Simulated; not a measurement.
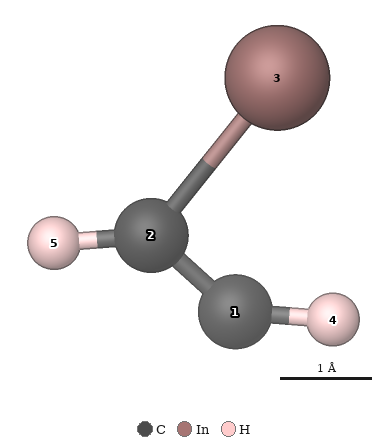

**Figure 1.** The structure (ball-and-stick view, seen at a tilt; atoms are numbered from 1 in the order of the input). Sticks mark near contacts.

**Run report: C$_{2}$H$_{2}$In, single-point calculation**

- system: C$_{2}$H$_{2}$In, multiplicity 2
- method: UHF-CCSD(T), frozen core/def2-TZVPP

The geometry comes from this level: PBE0-D4/def2-TZVP.

**The input**
```yaml
crystal:
  periodic: [false, false, false]
  atoms:
    - {symbol: C, position_ang: [-1.460303, -0.326276, -0.231164]}
    - {symbol: C, position_ang: [-0.249462, -0.668763, -0.452821]}
    - {symbol: In, position_ang: [0.661172, 1.363275, 0.140764]}
    - {symbol: H, position_ang: [-2.053988, 0.519293, 0.102697]}
    - {symbol: H, position_ang: [0.188790, -1.596956, -0.800264]}
basis:
  gaussian: {orbitals: def2-TZVPP}
magnetization: {spin_polarized: true, initial_magnetization: 1}
correlation: {method: ccsd_t}
scf: {omitted_lower_state_checks: [cluster_reference]}
```

Run on 2 threads of Arm Neoverse V2, 23 GiB of memory available, shared host.

Launch command:
```bash
dft run in.yaml --threads 2 --pin off --events-out ev --progress --plain --max-ram 4352MiB
```

**Log**
```
Functional definition: HF
  name "HF"
  cite "Fock, Z. Phys. 61, 126 (1930) doi:10.1007/BF01340294"
  parent pbe
  exchange = exact_x
  correlation = 0
these checks for a lower state are left out or cut short: cluster_reference
1026 factors; integrals over basis functions are off by at most 9.0e-4 eV
mean field evaluation 1: about -7236.1575 eV, gradient 2.2e1 eV
mean field evaluation 2: about -7236.1629 eV, gradient 2.2e1 eV
mean field evaluation 4: about -7239.3470 eV, gradient 2.5e0 eV
mean field evaluation 8: about -7239.5979 eV, gradient 5.0e-1 eV
mean field evaluation 16: about -7239.6318 eV, gradient 6.6e-4 eV
mean field evaluation 32: about -7238.4660 eV, gradient 5.1e0 eV
mean field -7239.63178189 eV, -266.0515607859 hartree, gradient 3.4e-6 eV, S^2 0.930674; 5 other end points of the search recorded, 0 dependent functions left out
6 core orbitals not correlated: weight in the atoms' cores, before any rotation towards them, 1.000 or more for the frozen orbitals, at most 0.000 for the correlated occupied ones
reference -7239.63178189 eV, -266.0515607859 hartree; 12, 11 occupied and 122, 123 virtual orbitals, 1026 factors
second order -15.29090483 eV of doubles, -0.00000000 eV of singles
cycle   1  -15.06057935 eV  change    2.3e-1 eV  update   1.2e-1
cycle   2  -15.58879928 eV  change   -5.3e-1 eV  update   4.7e-2
cycle   3  -15.73806168 eV  change   -1.5e-1 eV  update   3.6e-2
cycle   4  -15.75230468 eV  change   -1.4e-2 eV  update   1.8e-2
cycle   5  -15.76814987 eV  change   -1.6e-2 eV  update   9.5e-3
cycle   6  -15.77476377 eV  change   -6.6e-3 eV  update   4.5e-3
cycle   7  -15.77602653 eV  change   -1.3e-3 eV  update   2.9e-3
cycle   8  -15.77774936 eV  change   -1.7e-3 eV  update   1.6e-3
cycle   9  -15.77775167 eV  change   -2.3e-6 eV  update   6.1e-4
cycle  10  -15.77773716 eV  change    1.5e-5 eV  update   2.5e-4
cycle  11  -15.77793108 eV  change   -1.9e-4 eV  update   1.1e-4
cycle  12  -15.77789874 eV  change    3.2e-5 eV  update   6.4e-5
cycle  13  -15.77789068 eV  change    8.1e-6 eV  update   2.8e-5
cycle  14  -15.77787308 eV  change    1.8e-5 eV  update   1.4e-5
cycle  15  -15.77786079 eV  change    1.2e-5 eV  update   4.9e-6
```

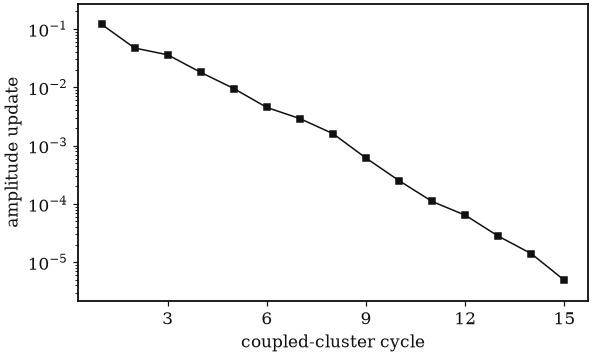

**Figure 2.** Convergence of the coupled-cluster equations: amplitude update against the coupled-cluster cycle. The residual falls at every step.

```
perturbative correction -0.71695618 eV, -0.0263476535 hartree
Total energy: -7256.12659886 eV, -266.6577341288 hartree
Checks for a lower state left out: cluster_reference
```

**Results in brief**

| quantity | value |
| --- | --- |
| outcome | converged |
| total energy | −7256.1266 eV |
| mean-field energy | −7239.6318 eV |
| CCSD correlation | −15.7779 eV |
| (T) correction | −0.7170 eV |
| T1 diagnostic | 0.037 |
| ⟨S²⟩ | 0.931 |
| SCF solution under orbital rotations | stable |
| wall time | 83 s (CPU time 2.7 min) |
| peak memory | 2.1 GiB |

**Remarks**

⟨S²⟩ is 0.93 against 0.75 for a pure state: the solution is spin-contaminated.
